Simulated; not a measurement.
**Moving the knobs of a GW run on GaCuSe2 (I-42d)**

A base run on GaCuSe2 (I-42d), then changed inputs.

Program: an electronic-structure code. Level of theory: G0W0 on PBE, plane waves, PAW; PAW set soft_1. Results are calculated unless marked as measured.

In doubt: one-shot GW on d or f shells is unsure, so the values of those runs are not to be relied on.

## 1. Set-up

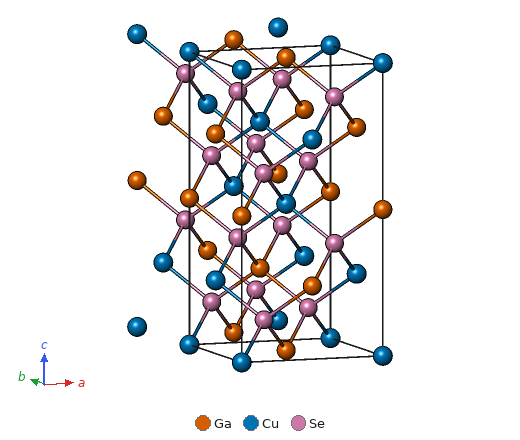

The starting structure, seen slightly off an axis (gallium orange, copper blue, selenium pink). 1×2×1 cells are drawn. This picture shows the conventional cell, with its axes. Bonds to atoms that aren't drawn are left out. Some periodic images of atoms are drawn too.

As a file:

```cif
data_structure
_symmetry_space_group_name_H-M 'P 1'
_symmetry_Int_Tables_number 1
_cell_length_a 6.7956
_cell_length_b 6.7956
_cell_length_c 6.7956
_cell_angle_alpha 131.158
_cell_angle_beta 131.158
_cell_angle_gamma 71.562
_cell_volume 174.07
loop_
_atom_site_label
_atom_site_type_symbol
_atom_site_fract_x
_atom_site_fract_y
_atom_site_fract_z
_atom_site_occupancy
Ga1 Ga 0.50000 0.50000 0.00000 1
Ga2 Ga 0.25000 0.75000 0.50000 1
Cu3 Cu 0.00000 0.00000 0.00000 1
Cu4 Cu 0.75000 0.25000 0.50000 1
Se5 Se 0.37500 0.37562 0.50062 1
Se6 Se 0.62438 0.12500 0.99938 1
Se7 Se 0.87500 0.87438 0.49938 1
Se8 Se 0.12562 0.62500 0.00062 1
```

The cell and positions come from the Crystallography Open Database and are kept as given unless a step says otherwise.

## 2. The base run: 4×4×4 mesh, 443 empty bands, screening to 108 eV, PAW set soft_1 files

G0W0 replaces the xc potential by the self-energy, built once from these orbitals. Only a window of levels is corrected, while the sums run over the empty bands that the input names. This step takes PAW set soft_1 files.

Input file input.yaml:

```yaml
crystal:
  lattice:
    - [-2.80955, 2.80955, 5.513]
    - [2.80955, -2.80955, 5.513]
    - [2.80955, 2.80955, -5.513]
  atoms:
    - { symbol: Ga, position: [0.5, 0.5, 0.0] }
    - { symbol: Ga, position: [0.25, 0.75, 0.5] }
    - { symbol: Cu, position: [0.0, 0.0, 0.0] }
    - { symbol: Cu, position: [0.75, 0.25, 0.5] }
    - { symbol: Se, position: [0.375, 0.37562, 0.50062] }
    - { symbol: Se, position: [0.62438, 0.125, 0.99938] }
    - { symbol: Se, position: [0.875, 0.87438, 0.49938] }
    - { symbol: Se, position: [0.12562, 0.625, 0.00062] }
kpoints:
  mp_grid: { grid: [4, 4, 4] }
hamiltonian:
  xc: pbe
  pseudopotentials: { kind: paw, paw: { folder: soft_1 } }
scf:
  occupations: { method: fixed }
gw:
  n_empty_bands: 443
  ecut_chi: 108
  qp_bands: [v2, c2]
  qp_kpoints: band_edges
  screening: { model: contour_deformation }
```

Run with:

```
dft run input.yaml --threads 24 --pin off --max-ram 110592MiB --backend cuda --events-out ev --progress --plain --runs-dir out --devices 1 --max-vram 157GiB
```

Numbers of over 12 decimals in the logs are rounded to 6 here.

The program printed:

```text
GPUs: using 1 of 1 available (devices: 1).
Engine: dft, aarch64-unknown-linux-gnu
Pseudopotentials: kind: paw
Pseudopotential: Ga, paw, valence charge 13, recommended cutoff 420 eV (normal), soft_1/Ga.paw
Pseudopotential: Cu, paw, valence charge 19, recommended cutoff 420 eV (normal), soft_1/Cu.paw
Pseudopotential: Se, paw, valence charge 16, recommended cutoff 420 eV (normal), soft_1/Se.paw
Functional definition: PBE
  parameter kappa = 0.804
  parameter beta = 0.066725
  exchange = pbe_x(kappa = kappa, mu = beta*pi^2/3)
  correlation = pbe_c(beta = beta)
[...]
Crystal: 8 atoms, lattice volume = 174.069 Å³
Basis set: ecut = 420 eV, 3451 PW (Γ)
Bands: 77, of which v1, the nominal top of the filled ones, is band 64 counted from 1 (63 counted from 0)
Symmetry: 8 space group operations
Space group: I-42d (ITA 122), of the structure as read, at distance tolerance 5.6e-5 Å
k-points: 13 of 64 (time reversal used)
Non-local potential: Ga, projectors of the file, l = 0: 2, l = 1: 2, l = 2: 3, l = 3: 1
Non-local potential: Cu, projectors of the file, l = 0: 3, l = 1: 2, l = 2: 3, l = 3: 1
Non-local potential: Se, projectors of the file, l = 0: 2, l = 1: 2, l = 2: 3, l = 3: 1
PAW form: soft (Blöchl's): semilocal exchange-correlation on the pseudo side does not see the compensation charge
PAW one-centre angular grid: Ga, 590 points (default); XC on 64 Gauss nodes
PAW one-centre angular grid: Cu, 590 points (default); XC on 64 Gauss nodes
PAW one-centre angular grid: Se, 590 points (default); XC on 64 Gauss nodes
Initial density: superposition of atomic densities (chi_scale 0.1, normalization cell, long waves kept (reshape's long-wave potential 0.00 eV rms))
Initial wavefunctions: pseudopotential atomic-orbital guess
[...]
Functional: x = pbe(κ = 0.804, μ = 0.219515), c = pbe(β = 0.066725)
SCF iter   1: F=—  HF=-42697.620019 eV  |F-HF|=—  |Δ(HF+E_count)|=         —  Δρ=5.71e-2  dr2=4.13e0  ethr=3.10e-3  ⟨swp⟩=4.5  Hψ=2816  notcnv=0  defer=131
preconditioner: auto → Resta (q_TF=auto, 2.592 Å⁻¹)  ε∞=4.4  [insulator: Δε(μ)=0.558 eV  Ē_g=12.923 eV  n_scr=60 (ndim 8)  ℏωp=23.9 eV  f_vac=0.054  ε∞_Penn≈4.4]
SCF iter   2: F=—  HF=-42696.890323 eV  |F-HF|=—  |Δ(HF+E_count)|=   7.30e-1  Δρ=4.55e-2  dr2=1.93e0  ethr=3.10e-3  ⟨swp⟩=2.5  Hψ=1710  notcnv=0  defer=102
SCF iter   3: F=—  HF=-42696.702987 eV  |F-HF|=—  |Δ(HF+E_count)|=   1.87e-1  Δρ=2.54e-2  dr2=8.62e-1  ethr=1.51e-3  ⟨swp⟩=2.0  Hψ=2022  notcnv=0  defer=136
SCF iter   4: F=—  HF=-42696.493215 eV  |F-HF|=—  |Δ(HF+E_count)|=   2.10e-1  Δρ=7.20e-3  dr2=6.46e-2  ethr=6.73e-4  ⟨swp⟩=2.0  Hψ=1325  notcnv=0  defer=136
SCF iter   5: F=—  HF=-42696.497611 eV  |F-HF|=—  |Δ(HF+E_count)|=   4.40e-3  Δρ=3.60e-3  dr2=1.53e-2  ethr=5.04e-5  ⟨swp⟩=2.1  Hψ=1406  notcnv=0  defer=141
[...]
SCF 1 converged in 11 iterations: F = -42696.497043 eV  dr2 = 7.70e-9
[...]
NSCF: frozen V_eff on 13 k-points
[...]
NSCF: frozen V_eff on 13 k-points
G₀W₀ screening: q 1/13
[... further progress lines ...]
[...]
NSCF: frozen V_eff on 1 k-points
[...]
NSCF: frozen V_eff on 1 k-points
SCF converged after 11 iterations
[...]
k-point 12: bands = ["-103.1370", "-103.1370", "-60.5531", "-60.5531", "-60.5299", "-60.5299", "-60.5298", "-60.5298", "-39.5237", "-39.5237", "-39.5237", "-39.5237", "-39.5216", "-39.5216", "-39.5213", "-39.5213", "-39.4655", "-39.4655", "-39.4654", "-39.4654", "-39.4351", "-39.4351", "-39.4348", "-39.4348", "-39.4232", "-39.4232", "-39.4231", "-39.4231", "-7.0591", "-7.0591", "-7.0003", "-7.0003", "-6.8735", "-6. [...]
--- G₀W₀: contour deformation, 9 samples at zero and on the imaginary axis and 2 off it, 64 q-points, 443 empty bands' worth ---
  eigenvalues of the whole cell's RPA ε∞ on this k-mesh (on a slab, of 1 + 4πα/V) = 45.6917, 45.6917, 136.0885; static W/v taken at q = 0 is 0.015305
  bands read: the sum over 507 bands ends inside a degenerate multiplet in 4 slots, whose members it reads at an even weight; the widest, k=2: bands 507 to 508 (counted from 1) at 1/2 each
  gw.qp_kpoints: band_edges: 8 of 13 stored k-points solved, in 1 pass; an edge of the gap read off the rows below is read off those points alone
    valence top: of the k-points left out ik 8 came nearest to being solved in a further pass, in band 63 (counted from 1, as in the quasiparticle table): it holds the edge there only if its correction is more favourable than any solved in that band by at least 0.516 eV; those differ by 0.032 eV
    conduction bottom: of the k-points left out ik 7 came nearest to being solved in a further pass, in band 66 (counted from 1, as in the quasiparticle table): it holds the edge there only if its correction is more favourable than any solved in that band by at least 1.131 eV; those differ by 0.262 eV
    ik  band        ε_KS         Σx   Σc(E_QP)       V_xc       Z   E_QP_lin       E_QP  E_QP is
     0    63      8.4122   -31.2546     4.5380   -26.4129  0.6674     8.0935     8.1085  root
     0    64      8.5406   -31.6903     4.6385   -26.7508  0.6664     8.2249     8.2396  root
     0    65      8.7722   -11.1930    -3.4597   -14.8921  0.7271     9.0201     9.0116  root
     0    66     10.4455    -9.6136    -3.3170   -12.9033  0.7259    10.4184    10.4182  root
     1    63      7.9141   -33.9367     5.7706   -27.8557  0.6429     7.5873     7.6037  root
     1    64      8.2571   -31.5614     4.7956   -26.4489  0.6627     7.9232     7.9401  root
     1    65     10.2364   -12.5252    -3.4684   -16.2324  0.7114    10.4837    10.4751  root
     1    66     10.7663   -11.7510    -3.5081   -15.4295  0.7127    10.9407    10.9367  root
[...]
12    63      7.6311   -35.1890     6.2444   -28.6278  0.6343     7.2968     7.3143  root
    12    64      7.6311   -35.1890     6.2444   -28.6278  0.6343     7.2968     7.3143  root
    12    65     10.4165   -13.6609    -3.1007   -16.9469  0.7095    10.6065    10.6018  root
    12    66     10.4165   -13.6609    -3.1007   -16.9469  0.7095    10.6065    10.6018  root
```

Wall time 15 s (1 × NVIDIA GB200 with 24 threads of Arm Neoverse V2, shared host); peak memory 2.4 GiB.

The column dr2 measures how far the density is from self-consistency, as an energy; F and HF (Harris–Foulkes) agree once it is small.

This step gave:

- bands summed: 507
- RPA ε∞ on this mesh (eigenvalues): 45.69, 45.69, 136.1
- plane waves in the screening matrix: 445
- q-points in the mesh: 64
- G0W0 gap on the mesh: 0.7720 eV
- k of the valence top: 0, 0, 0
- k of the conduction bottom: 0, 0, 0
- starting gap on the mesh: 0.2316 eV
- Z at the valence top: 0.6664
- Z at the conduction bottom: 0.7271
- least direct G0W0 gap on the computed points: 0.7720 eV

The gap on the mesh goes from 0.23 eV to 0.77 eV, a correction of +0.54 eV. Between the two edge states, bare exchange in place of the xc potential would open the gap by 8.64 eV, and correlation takes back 8.10 eV.

## 3. Variant: wider window of levels

input.yaml: that of step 2 with these lines changed.

```diff
@@ -22,6 +22,6 @@
 gw:
-  n_empty_bands: 443
-  ecut_chi: 108
-  qp_bands: [v2, c2]
-  qp_kpoints: band_edges
+  n_empty_bands: 395
+  ecut_chi: 100
+  qp_bands: [v6, c4]
+  qp_kpoints: [[0, 0, 0]]
   screening: { model: contour_deformation }
```

The program printed:

```text
GPUs: using 1 of 1 available (devices: 1).
[...]
device memory: the entry about to start is reckoned to put 11.9 GiB on a device that reports 182.5 GiB free (of which the cap on the GPU budget leaves the run 157.0 GiB)
GPU FFT provider: cuFFT
GPU libraries: cuBLAS 13.8.1, cuFFT 12.4.0, cuSOLVER 12.3.2
GPU matrix products: emulated (plane waves: as basis.precision tells), large ones in fixed point in workspaces of 1.00 GiB
Crystal: 8 atoms, lattice volume = 174.069 Å³
Basis set: ecut = 420 eV, 3451 PW (Γ)
Bands: 77, of which v1, the nominal top of the filled ones, is band 64 counted from 1 (63 counted from 0)
[... 1 set-up line as in the run before ...]
[...]
k-points: 13 of 64 (time reversal used)
[...]
GPU buffer pool allocated for 110592 grid points (all kernels)
GPU transforms: local potential and band sums: pruned to the plane-wave sphere, on 45×45×45
[...]
SCF iter   1: F=—  HF=-42697.620019 eV  |F-HF|=—  |Δ(HF+E_count)|=         —  Δρ=5.71e-2  dr2=4.13e0  ethr=3.10e-3  ⟨swp⟩=4.5  Hψ=2816  notcnv=0  defer=131
[...]
SCF iter  11: F=-42696.497043 eV  HF=-42696.497043 eV  |F-HF|=3.17e-9  |Δ(HF+E_count)|=   2.46e-7  Δρ=2.39e-6  dr2=7.70e-9  ethr=7.81e-11  ⟨swp⟩=9.2  Hψ=4028  notcnv=0
SCF 1 converged in 11 iterations: F = -42696.497043 eV  dr2 = 7.70e-9
[...]
NSCF: frozen V_eff on 13 k-points
[...]
G₀W₀ screening: q 1/13
[... further progress lines ...]
[...]
SCF converged after 11 iterations
Free energy (F): -42696.497043 eV
[...]
Internal energy: -42696.497043 eV  (E = F + TS)
E sigma→0 (E₀):  -42696.497043 eV
Fermi energy:    8.540614 eV
[...]
--- Band table (eV; the first three rows and the last of 13) ---
  k-point 0: bands = [... 60 lower, 7.0124, 8.4122, 8.4122, 8.5406, 8.7722, 10.4455, 10.8138, 12.5284, ... 9 higher]
  k-point 1: bands = [... 60 lower, 7.2481, 7.3059, 7.9141, 8.2571, 10.2364, 10.7663, 11.7446, 12.1273, ... 9 higher]
  k-point 2: bands = [... 60 lower, 7.7229, 7.7229, 8.0399, 8.0399, 9.7272, 9.7272, 11.8613, 11.8613, ... 9 higher]
  k-point 12: bands = [... 60 lower, 7.3137, 7.3137, 7.6311, 7.6311, 10.4165, 10.4165, 10.5009, 10.5009, ... 9 higher]
[...]
`?` marks the rows in doubt; gw_qp.tsv's column doubts and the gw_qp event give each row's grounds
[...]
0    59      6.9040   -40.2772     8.0036   -31.9974  0.5937     6.6150     6.6278  root ?
     0    60      6.9040   -40.2772     8.0036   -31.9974  0.5937     6.6150     6.6278  root ?
     0    61      7.0124   -41.8713     8.1397   -33.4671  0.5985     6.7367     6.7479  root ?
     0    62      8.4122   -31.2546     4.5445   -26.4129  0.6676     8.1008     8.1150  root
     0    63      8.4122   -31.2546     4.5445   -26.4129  0.6676     8.1008     8.1150  root
     0    64      8.5406   -31.6903     4.6451   -26.7508  0.6667     8.2323     8.2461  root
     0    65      8.7722   -11.1930    -3.4300   -14.8921  0.7271     9.0523     9.0413  root
     0    66     10.4455    -9.6136    -3.3067   -12.9033  0.7259    10.4286    10.4285  root
     0    67     10.8138   -12.6973    -3.3602   -16.2614  0.7099    11.0241    11.0177  root
     0    68     12.5284    -8.3422    -4.3944   -12.9006  0.7049    12.6957    12.6923  root
```

Run time: 11 s. Hardware: 1 × NVIDIA GB200 with 24 threads; peak memory 2 GiB; 29 s of CPU time.

Absolute levels on the run's own zero. QP, by row:

| k index | band | KS (eV) | Sigma_x (eV) | Sigma_c (eV) | Vxc (eV) | Z | QP linearised (eV) | QP (eV) | source | doubts |
| --- | --- | --- | --- | --- | --- | --- | --- | --- | --- | --- |
| 0 | 59 | 6.904 | -40.28 | 8.004 | -32 | 0.5937 | 6.615 | 6.628 | root | z_under_floor |
| 0 | 60 | 6.904 | -40.28 | 8.004 | -32 | 0.5937 | 6.615 | 6.628 | root | z_under_floor |
| 0 | 61 | 7.012 | -41.87 | 8.14 | -33.47 | 0.5985 | 6.737 | 6.748 | root | z_under_floor |
| 0 | 62 | 8.412 | -31.25 | 4.545 | -26.41 | 0.6676 | 8.101 | 8.115 | root |  |
| 0 | 63 | 8.412 | -31.25 | 4.545 | -26.41 | 0.6676 | 8.101 | 8.115 | root |  |
| 0 | 64 | 8.541 | -31.69 | 4.645 | -26.75 | 0.6667 | 8.232 | 8.246 | root |  |
| 0 | 65 | 8.772 | -11.19 | -3.43 | -14.89 | 0.7271 | 9.052 | 9.041 | root |  |
| 0 | 66 | 10.45 | -9.614 | -3.307 | -12.9 | 0.7259 | 10.43 | 10.43 | root |  |
| 0 | 67 | 10.81 | -12.7 | -3.36 | -16.26 | 0.7099 | 11.02 | 11.02 | root |  |
| 0 | 68 | 12.53 | -8.342 | -4.394 | -12.9 | 0.7049 | 12.7 | 12.69 | root |  |

Against the base:

| setting | base | variant |
| --- | --- | --- |
| empty bands | 443 | 395 |
| screening cutoff (eV) | 108 | 100 |
| levels asked | v2 to c2 | v6 to c4 |
| points asked | band edges | [[0, 0, 0]] |

## 4. Results

```
base                   : 0.77 eV, 15 s
wider window of levels : direct gap at the listed points 0.80 eV, 11 s
```

In words: Wider window of levels: only the listed points were computed; the least direct gap there is 0.80 eV, with empty bands, screening cutoff, levels asked and points asked changed against the base. All runs here use a coarse mesh and modest cutoffs; they test settings and are not final values. The 4×4×4 mesh is coarse for this cell (its supercell is 27 Å along the shortest edge). The RPA ε∞ on it, from the PBE start, is 45.69 and 136.09; such meshes misread the long-range screening, most where the gap is narrow. The RPA ε∞ on this mesh reaches over 25; with a narrow direct gap a coarse mesh can overstate it, and the correction is then too small. A d shell, filled or nearly so, lies near the gap. One-shot GW converges very slowly in bands there, not always from below, and on a semilocal start the gap tends to come out low; starts rich in exact exchange can overshoot instead. The many-body steps are scalar-relativistic: spin-orbit coupling is not in them.

[Paths, hosts, dates, memory and timing lines, banners, echoed tables and standing remarks are left out of the program output.]

[Logs are printed without paths, hosts, clocks, repeated set-up lines and the standing remarks that a program may print on its own settings, such as how far it seeks lower states.]

[Runs of the session that timed out or met a known fault of the program may be left out.]

[Cells called generated may have been cut or substituted from an entry of the Crystallography Open Database or the Materials Project.]

[Hosts, paths, dates, database ids (printed as entryN), source tags and the programs' standing remarks are cut or masked in the printed files.]
